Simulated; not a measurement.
# C2H8AlGa: a spread of methods and bases

Aim: run C2H8AlGa under a spread of inputs, and see what each costs and gives.

Program: an electronic-structure code, Gaussian basis. Level of theory: the settings change from run to run. These are calculated values, not measurements.

2 further runs of the same task are left out: 2 that didn't finish.

## (1) The geometry

The geometry comes from an earlier relaxation with PBE0-D4 in a triple-zeta def2 set; it is a stationary point, not always the lowest conformer.

SMILES `[AlH2][CH2][CH2][GaH2]`, 12 atoms, charge 0, spin multiplicity 1.

Atoms are counted from 1 here; the program's logs count them from 0.

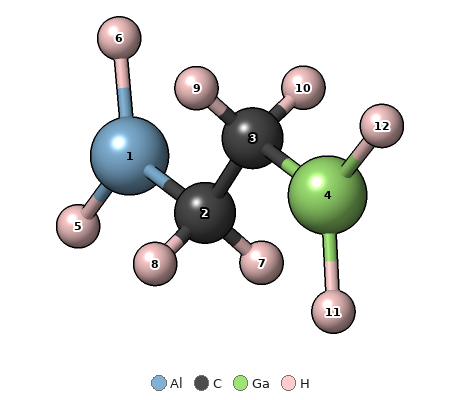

The structure; aluminium light blue, carbon dark grey, gallium green, hydrogen pink; atoms are numbered from 1 in the order of the file.

## (2) wB97M-V/def2-TZVP

Options: unrestricted orbitals.

in.yaml

```yaml
crystal:
  periodic: [false, false, false]
  atoms:
    - {symbol: Al, position_ang: [-1.694503, 1.491300, 0.834963]}
    - {symbol: C, position_ang: [-0.687156, 0.220780, -0.270622]}
    - {symbol: C, position_ang: [0.684395, -0.204908, 0.268579]}
    - {symbol: Ga, position_ang: [1.697145, -1.501432, -0.831917]}
    - {symbol: H, position_ang: [-3.122713, 2.017160, 0.365485]}
    - {symbol: H, position_ang: [-1.089307, 2.006717, 2.214462]}
    - {symbol: H, position_ang: [-0.593690, 0.656717, -1.275042]}
    - {symbol: H, position_ang: [-1.330383, -0.654865, -0.436449]}
    - {symbol: H, position_ang: [0.598052, -0.642659, 1.271356]}
    - {symbol: H, position_ang: [1.338220, 0.663044, 0.420811]}
    - {symbol: H, position_ang: [1.066350, -2.064461, -2.163295]}
    - {symbol: H, position_ang: [3.133591, -1.987403, -0.398322]}
basis:
  gaussian: {orbitals: def2-TZVP}
magnetization: {spin_polarized: true, initial_magnetization: 0}
hamiltonian: {xc: {name: wB97M-V}}
```

On the command line:

```console
dft run in.yaml --threads 2 --pin off --events-out ev --progress --plain --max-ram 4352MiB
```

Output, shortened:

```text
Functional definition: wB97M-V
  name "wB97M-V"
  cite "Mardirossian & Head-Gordon, J. Chem. Phys. 144, 214110 (2016) doi:10.1063/1.4952647"
  cite "Becke, J. Chem. Phys. 107, 8554 (1997) doi:10.1063/1.475007"
  cite "Vydrov & Van Voorhis, J. Chem. Phys. 133, 244103 (2010) doi:10.1063/1.3521275"
  # Of w^i u^j: cxij and so on, Table III.
[...]
  gx(w, u) = 1 - cx + cx01*u + cx10*w
  gss(w, u) = css00 + css04*u^4 + css10*w + css20*w^2 + css43*w^4*u^3
  gos(w, u) = cos00 + cos10*w + (cos20 + cos21*u)*w^2 + (cos60 + cos61*u)*w^6
[...]
      + integral(e_c_pw_mod_opposite_spin*gos(b97_w_opposite, b97_u_opposite)) + vv10(b, c)
1374 factors; their error is unknown
391 factors; integrals over basis functions are off by at most 1.3e-5 eV
[...]
mean field -61174.23851894 eV, -2248.1118001828 hartree, gradient 5.5e-5 eV, S^2 0.000000; 0 other end points of the search recorded, 0 dependent functions left out
reference -61174.23858587 eV, -2248.1118026424 hartree; 32, 32 occupied and 163, 163 virtual orbitals, 1374 factors
Total energy: -61174.23858587 eV, -2248.1118026424 hartree
```

It took 22 s on 2 threads of Arm Neoverse V2, shared host; peak memory 1.1 GiB.

⟨S²⟩ 0.000.

## (3) wPBEh/aug-cc-pVDZ

in.yaml, as its differences from that of step 2:

```diff
@@ -16,4 +16,3 @@
 basis:
-  gaussian: {orbitals: def2-TZVP}
-magnetization: {spin_polarized: true, initial_magnetization: 0}
-hamiltonian: {xc: {name: wB97M-V}}
+  gaussian: {orbitals: aug-cc-pVDZ}
+hamiltonian: {xc: {name: wPBEh}}
```

Launched as before.

Output, shortened:

```text
Functional definition: wPBEh
  name "wPBEh"
  cite "Heyd, Scuseria & Ernzerhof, J. Chem. Phys. 118, 8207 (2003) doi:10.1063/1.1564060"
  cite "Krukau, Vydrov, Izmaylov & Scuseria, J. Chem. Phys. 125, 224106 (2006) doi:10.1063/1.2404663"
  cite "Heyd & Scuseria, J. Chem. Phys. 120, 7274 (2004) doi:10.1063/1.1668634"
  cite "Ernzerhof & Perdew, J. Chem. Phys. 109, 3313 (1998) doi:10.1063/1.476928"
  cite "Perdew, Burke & Ernzerhof, Phys. Rev. Lett. 77, 3865 (1996) doi:10.1103/PhysRevLett.77.3865"
  parent pbe
[...]
1841 factors; their error is unknown
263 factors; integrals over basis functions are off by at most 6.6e-7 eV
[...]
mean field -61165.10063245 eV, -2247.7759890483 hartree, gradient 1.4e-5 eV, S^2 0.000000; 0 other end points of the search recorded, 0 dependent functions left out
reference -61165.10072175 eV, -2247.7759923299 hartree; 32, 32 occupied and 149, 149 virtual orbitals, 1841 factors
Total energy: -61165.10072175 eV, -2247.7759923299 hartree
```

It took 6 s on 2 threads of Arm Neoverse V2, shared host.

## (4) B97M-V/def2-SVPD

Set apart from the defaults: charge -1, multiplicity 2, restricted open-shell orbitals, the search for lower states set to full.

in.yaml, as its differences from that of step 3:

```diff
@@ -16,3 +16,7 @@
 basis:
-  gaussian: {orbitals: aug-cc-pVDZ}
-hamiltonian: {xc: {name: wPBEh}}
+  gaussian: {orbitals: def2-SVPD}
+total_charge: -1
+magnetization: {spin_polarized: false, initial_magnetization: 1}
+hamiltonian: {xc: {name: B97M-V}}
+scf: {lower_state_search: full}
+output: {forces: true}
```

The command is unchanged.

Output, shortened:

```text
Functional definition: B97M-V
  name "B97M-V"
  cite "Mardirossian & Head-Gordon, J. Chem. Phys. 142, 074111 (2015) doi:10.1063/1.4907719"
  cite "Becke, J. Chem. Phys. 107, 8554 (1997) doi:10.1063/1.475007"
  cite "Vydrov & Van Voorhis, J. Chem. Phys. 133, 244103 (2010) doi:10.1063/1.3521275"
  # Of w^i u^j: cxij and so on, Table III.
[...]
  gx(w, u) = cx00 + cx01*u + cx02*u^2 + (cx10 + cx11*u)*w
  gss(w, u) = css00 + css02*u^2 + css10*w + (css32*w^3 + css42*w^4)*u^2
  gos(w, u) = cos00 + cos01*u + cos03*u^3 + cos10*w + cos32*w^3*u^2
[...]
      + integral(e_c_pw_mod_opposite_spin*gos(b97_w_opposite, b97_u_opposite)) + vv10(b, c)
1494 factors; their error is unknown
[...]
mean field -61156.97344688 eV, -2247.4773204873 hartree, gradient 5.2e-5 eV, S^2 0.750000; 10 other end points of the search recorded, 0 dependent functions left out
[...]
Atom 2 at     0.684395    -0.204908     0.268579 Å, force    -0.055648    -0.141653    -0.240895 eV/Å
Atom 3 at     1.697145    -1.501432    -0.831917 Å, force    -0.214557     0.113641    -0.027978 eV/Å
Atom 4 at    -3.122713     2.017160     0.365485 Å, force    -0.258919     0.107721    -0.066754 eV/Å
Atom 5 at    -1.089307     2.006717     2.214462 Å, force     0.051566     0.107748     0.214374 eV/Å
Atom 6 at    -0.593690     0.656717    -1.275042 Å, force     0.152728    -0.021537    -0.254001 eV/Å
Atom 7 at    -1.330383    -0.654865    -0.436449 Å, force     0.013280    -0.278069    -0.081928 eV/Å
Atom 8 at     0.598052    -0.642659     1.271356 Å, force    -0.143708     0.010304     0.251982 eV/Å
Atom 9 at     1.338220     0.663044     0.420811 Å, force     0.017513     0.280819     0.075740 eV/Å
Atom 10 at     1.066350    -2.064461    -2.163295 Å, force    -0.039689    -0.106385    -0.190389 eV/Å
Atom 11 at     3.133591    -1.987403    -0.398322 Å, force     0.265464    -0.116974     0.043680 eV/Å
Dipole moment:     0.570564    -0.505929    -0.287771 e Å
```

Wall time 2 min (2 threads of Arm Neoverse V2, shared host); peak memory 0.7 GiB.

Largest force 0.297 eV/Å.

## (5) HSE06/def2-SVP

Set apart from the defaults: multiplicity 3, coordinates scaled by 0.92, finite nuclei, relativity set to none.

in.yaml

```yaml
crystal:
  periodic: [false, false, false]
  atoms:
    - {symbol: Al, position_ang: [-1.558942, 1.371996, 0.768166]}
    - {symbol: C, position_ang: [-0.632184, 0.203117, -0.248972]}
    - {symbol: C, position_ang: [0.629644, -0.188515, 0.247093]}
    - {symbol: Ga, position_ang: [1.561373, -1.381318, -0.765364]}
    - {symbol: H, position_ang: [-2.872896, 1.855787, 0.336247]}
    - {symbol: H, position_ang: [-1.002162, 1.846180, 2.037305]}
    - {symbol: H, position_ang: [-0.546195, 0.604180, -1.173038]}
    - {symbol: H, position_ang: [-1.223952, -0.602476, -0.401533]}
    - {symbol: H, position_ang: [0.550208, -0.591246, 1.169648]}
    - {symbol: H, position_ang: [1.231162, 0.610001, 0.387147]}
    - {symbol: H, position_ang: [0.981042, -1.899304, -1.990232]}
    - {symbol: H, position_ang: [2.882904, -1.828411, -0.366457]}
basis:
  gaussian: {orbitals: def2-SVP, nuclear_model: gaussian}
magnetization: {spin_polarized: true, initial_magnetization: 2}
hamiltonian: {xc: {name: HSE06}, pseudopotentials: {relativity: none}}
```

The command is unchanged.

Output, shortened:

```text
Functional definition: HSE06
  name "HSE06"
  cite "Heyd, Scuseria & Ernzerhof, J. Chem. Phys. 118, 8207 (2003) doi:10.1063/1.1564060"
  cite "Krukau, Vydrov, Izmaylov & Scuseria, J. Chem. Phys. 125, 224106 (2006) doi:10.1063/1.2404663"
  cite "Heyd & Scuseria, J. Chem. Phys. 120, 7274 (2004) doi:10.1063/1.1668634"
  cite "Ernzerhof & Perdew, J. Chem. Phys. 109, 3313 (1998) doi:10.1063/1.476928"
  cite "Perdew, Burke & Ernzerhof, Phys. Rev. Lett. 77, 3865 (1996) doi:10.1103/PhysRevLett.77.3865"
  parent pbe
[...]
  # The whole range is PBE's own exchange, as in plane waves. The composition of these papers is wPBEh.
[...]
1178 factors; integrals over basis functions are off by at most 1.2e-3 eV
105 factors; integrals over basis functions are off by at most 5.6e-7 eV
[...]
mean field -61148.67943053 eV, -2247.1725210085 hartree, gradient 2.6e-5 eV, S^2 2.004217; 3 other end points of the search recorded, 0 dependent functions left out
reference -61148.67948413 eV, -2247.1725229781 hartree; 33, 31 occupied and 85, 87 virtual orbitals, 1178 factors
Total energy: -61148.67948413 eV, -2247.1725229781 hartree
```

It took 8.5 s on 2 threads of Arm Neoverse V2, shared host.

⟨S²⟩ 2.004.

## (6) revPBE/ANO-RCC-VTZP

Set apart from the defaults: unrestricted orbitals, atoms shaken by 0.03 Å, a point charge of 0.50 e beside it.

in.yaml

```yaml
crystal:
  periodic: [false, false, false]
  atoms:
    - {symbol: Al, position_ang: [-1.769326, 1.499692, 0.781025]}
    - {symbol: C, position_ang: [-0.642190, 0.225662, -0.246944]}
    - {symbol: C, position_ang: [0.650812, -0.214086, 0.330104]}
    - {symbol: Ga, position_ang: [1.688953, -1.507508, -0.799369]}
    - {symbol: H, position_ang: [-3.110335, 1.951141, 0.331896]}
    - {symbol: H, position_ang: [-1.057819, 2.042927, 2.179200]}
    - {symbol: H, position_ang: [-0.618367, 0.614796, -1.353611]}
    - {symbol: H, position_ang: [-1.364078, -0.668785, -0.421289]}
    - {symbol: H, position_ang: [0.561962, -0.660382, 1.261383]}
    - {symbol: H, position_ang: [1.336576, 0.637808, 0.424274]}
    - {symbol: H, position_ang: [1.057575, -2.073949, -2.142361]}
    - {symbol: H, position_ang: [3.141919, -1.958261, -0.417405]}
basis:
  gaussian: {orbitals: ANO-RCC-VTZP, point_charges: [{charge: 0.50, position_ang: [7.280, -0.993, 0.778]}]}
magnetization: {spin_polarized: true, initial_magnetization: 0}
hamiltonian: {xc: {name: revPBE}}
output: {forces: true}
```

The command is unchanged.

Output, shortened:

```text
Functional definition: revPBE
  name "revPBE"
  cite "Zhang & Yang, Phys. Rev. Lett. 80, 890 (1998) doi:10.1103/PhysRevLett.80.890"
  cite "Perdew, Burke & Ernzerhof, Phys. Rev. Lett. 77, 3865 (1996) doi:10.1103/PhysRevLett.77.3865"
[...]
1701 factors; their error is unknown
[...]
mean field -61704.83517562 eV, -2267.6108676647 hartree, gradient 2.6e-5 eV, S^2 0.000000; 0 other end points of the search recorded, 0 dependent functions left out
[...]
reference -61704.83529038 eV, -2267.6108718819 hartree; 32, 32 occupied and 217, 217 virtual orbitals, 1701 factors
Total energy: -61704.83529038 eV, -2267.6108718819 hartree
Relativity: scalar
Atom 0 at    -1.769326     1.499692     0.781025 Å, force     2.149580    -0.275529     1.105583 eV/Å
Atom 1 at    -0.642190     0.225662    -0.246944 Å, force    -2.771521    -0.246914    -2.268317 eV/Å
Atom 2 at     0.650812    -0.214086     0.330104 Å, force     1.522693     0.466017    -2.233598 eV/Å
Atom 3 at     1.688953    -1.507508    -0.799369 Å, force    -0.346633    -0.045695    -0.242866 eV/Å
Atom 4 at    -3.110335     1.951141     0.331896 Å, force    -1.629361     0.513227    -0.543540 eV/Å
Atom 5 at    -1.057819     2.042927     2.179200 Å, force    -0.386942    -0.122857    -0.433263 eV/Å
Atom 6 at    -0.618367     0.614796    -1.353611 Å, force     0.339190    -0.431930     1.555687 eV/Å
Atom 7 at    -1.364078    -0.668785    -0.421289 Å, force     0.819119     0.858846     0.312088 eV/Å
Atom 8 at     0.561962    -0.660382     1.261383 Å, force    -0.225074    -0.828352     2.245858 eV/Å
Atom 9 at     1.336576     0.637808     0.424274 Å, force     0.172130     0.127960     0.299796 eV/Å
Atom 10 at     1.057575    -2.073949    -2.142361 Å, force     0.096763     0.045935     0.129628 eV/Å
Atom 11 at     3.141919    -1.958261    -0.417405 Å, force     0.286854    -0.047132     0.080419 eV/Å
Dipole moment:    -0.279330     0.064878    -0.017095 e Å
```

Wall time 18 s (2 threads of Arm Neoverse V2, shared host); peak memory 0.59 GiB.

Largest force 3.590 eV/Å, dipole 1.38 D, ⟨S²⟩ 0.000.

(Continued in part 2 of 2.)
